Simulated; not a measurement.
**BMe2(NH2) (C₂H₈BN): geometry, orbitals and charge**

What does BMe2(NH2) (C₂H₈BN) look like as a singlet, and where do its frontier electrons sit?

Method: RKS PBE0-D4/def2-TZVP; program: unnamed code, Gaussian basis.

The runs, in order: a search for the lowest solution at PBE0-D4/def2-SVP; a single point at PBE0-D4/def2-TZVP.

2 further runs of the same task are left out: 2 set aside as unsound or not needed.

## (1) The structure

The geometry is that of the singlet, from an earlier relaxation (PBE0-D4/def2-SVP).

12 atoms, charge 0, spin multiplicity 1.

Atoms are counted from 1 here; the program's logs count them from 0.

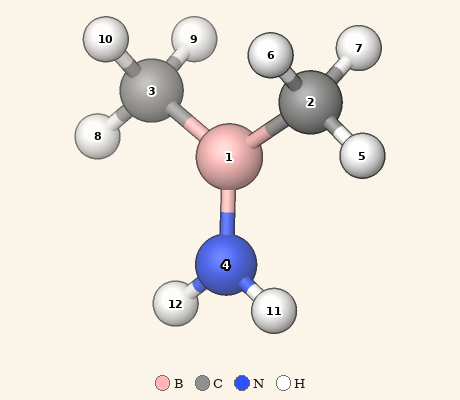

The geometry (boron pink, carbon grey, nitrogen blue, hydrogen white); atoms are numbered from 1 in the order of the file.

Bonds by kind at the end (by distance):

| bond | count | shortest (Å) | longest (Å) |
| --- | --- | --- | --- |
| B–C | 2 | 1.584 | 1.584 |
| B–N | 1 | 1.400 | 1.400 |
| C–H | 6 | 1.102 | 1.104 |
| H–N | 2 | 1.012 | 1.012 |

## (2) Searching for the lowest solution, PBE0-D4/def2-SVP

start.molden holds the orbitals of an earlier run on this state, given as this run's starting guess.

Contents of in.yaml:

```yaml
crystal:
  periodic: [false, false, false]
  atoms:
    - {symbol: B, position_ang: [-0.098473, -0.169111, 0.000962]}
    - {symbol: C, position_ang: [1.485248, -0.179933, 0.007194]}
    - {symbol: C, position_ang: [-0.891223, 1.201656, -0.024447]}
    - {symbol: N, position_ang: [-0.802138, -1.379189, 0.021692]}
    - {symbol: H, position_ang: [1.932458, -1.186989, -0.006384]}
    - {symbol: H, position_ang: [1.866529, 0.345234, 0.900635]}
    - {symbol: H, position_ang: [1.881073, 0.378083, -0.859069]}
    - {symbol: H, position_ang: [-1.987623, 1.092552, -0.006937]}
    - {symbol: H, position_ang: [-0.624285, 1.781278, -0.925553]}
    - {symbol: H, position_ang: [-0.600227, 1.832419, 0.833688]}
    - {symbol: H, position_ang: [-0.348943, -2.283588, 0.033561]}
    - {symbol: H, position_ang: [-1.812395, -1.432411, 0.024656]}
basis:
  gaussian: {orbitals: def2-SVP, initial_orbitals: start.molden}
hamiltonian: {xc: pbe0, dispersion: d4}
output: {orbitals: {seedname: orbitals}}
```

Run with:

```sh
$ dft run in.yaml --threads 2 --pin off --events-out ev --progress --plain --max-ram 4352MiB
```

The program printed:

```text
Functional definition: PBE0
  name "PBE0"
  cite "Adamo & Barone, J. Chem. Phys. 110, 6158 (1999) doi:10.1063/1.478522"
  cite "Perdew, Burke & Ernzerhof, Phys. Rev. Lett. 77, 3865 (1996) doi:10.1103/PhysRevLett.77.3865"
  parent pbe
  parameter a = 0.25
  parameter kappa = 0.804
  parameter beta = 0.06672455060314922
  exchange = (1 - a)*pbe_x(kappa = kappa, mu = beta*pi^2/3) + a*exact_x
  correlation = pbe_c(beta = beta)
1106 factors; their error is unknown
mean field evaluation 1: about -4364.1421 eV, gradient 1.7e-1 eV
mean field evaluation 2: about -4364.1337 eV, gradient 3.2e-4 eV
mean field evaluation 4: about -4364.1337 eV, gradient 2.0e-5 eV
mean field evaluation 8: about -4364.1235 eV, gradient 2.9e0 eV
mean field evaluation 16: about -4364.1337 eV, gradient 4.6e-4 eV
mean field -4364.13368628 eV, -160.3789548546 hartree, gradient 2.0e-5 eV, S^2 0.000000; 1 other end points of the search recorded, 0 dependent functions left out
reference -4364.13371223 eV, -160.3789558083 hartree; 16, 16 occupied and 80, 80 virtual orbitals, 1106 factors
Total energy: -4364.28468311 eV, -160.3845038859 hartree
```

Wall time 1.4 s (2 threads of Arm Neoverse V2, shared host).

HOMO -7.91 eV, LUMO 1.47 eV.

## (3) Single point, PBE0-D4/def2-TZVP

in.yaml, as its differences from that of step 2:

```diff
@@ -16,4 +16,5 @@
 basis:
-  gaussian: {orbitals: def2-SVP, initial_orbitals: start.molden}
+  gaussian: {orbitals: def2-TZVP, initial_orbitals: start.molden}
 hamiltonian: {xc: pbe0, dispersion: d4}
+scf: {omitted_lower_state_checks: [starts]}
 output: {orbitals: {seedname: orbitals}}
```

Same command.

The program printed:

```text
Functional definition: PBE0
  name "PBE0"
  cite "Adamo & Barone, J. Chem. Phys. 110, 6158 (1999) doi:10.1063/1.478522"
  cite "Perdew, Burke & Ernzerhof, Phys. Rev. Lett. 77, 3865 (1996) doi:10.1103/PhysRevLett.77.3865"
  parent pbe
  parameter a = 0.25
  parameter kappa = 0.804
  parameter beta = 0.06672455060314922
  exchange = (1 - a)*pbe_x(kappa = kappa, mu = beta*pi^2/3) + a*exact_x
  correlation = pbe_c(beta = beta)
these checks for a lower state are left out or cut short: starts
1036 factors; their error is unknown
mean field evaluation 1: about -4366.7203 eV, gradient 9.6e1 eV
mean field evaluation 2: about -4368.8794 eV, gradient 2.2e0 eV
mean field evaluation 4: about -4368.8906 eV, gradient 3.9e-1 eV
mean field evaluation 8: about -4368.8908 eV, gradient 1.3e-5 eV
mean field -4368.89082863 eV, -160.5537766117 hartree, gradient 1.3e-5 eV, S^2 0.000000; 0 other end points of the search recorded, 0 dependent functions left out
reference -4368.89086014 eV, -160.5537777694 hartree; 16, 16 occupied and 156, 156 virtual orbitals, 1036 factors
Total energy: -4369.04183102 eV, -160.5593258470 hartree
Checks for a lower state left out: starts
```

Run time: 1.9 s. Hardware: 2 threads of Arm Neoverse V2, shared host.

HOMO -8.07 eV, LUMO 0.82 eV.

Mulliken charges, from this run's orbitals:

| atom | value (e) |
| --- | --- |
| B1 | 0.20 |
| C2 | -0.47 |
| C3 | -0.47 |
| N4 | -0.48 |
| H5 | 0.11 |
| H6 | 0.13 |
| H7 | 0.13 |
| H8 | 0.11 |
| H9 | 0.13 |
| H10 | 0.13 |
| H11 | 0.23 |
| H12 | 0.23 |

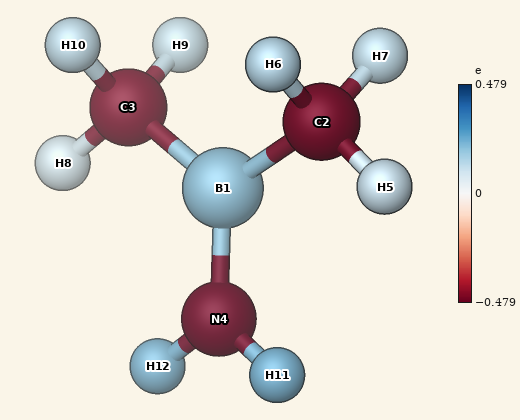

Mulliken charges, from this run's orbitals, as colours on the atoms.

Largest Mayer bond orders: B1–N4 1.40; B1–C2 1.03; B1–C3 1.03; C2–H5 0.96; C3–H8 0.96; C2–H7 0.95; C3–H10 0.95; C3–H9 0.95; C2–H6 0.95; N4–H11 0.91.

## (4) What came out

```
                       quantity                          value
                    point group                            C2v
 commonest bond, hydrogen aside  B–C, 2 of mean length 1.584 Å
HOMO, LUMO at PBE0-D4/def2-TZVP                 -8.07, 0.82 eV
```

What this shows: No usable vibrations, so a minimum isn't proven.
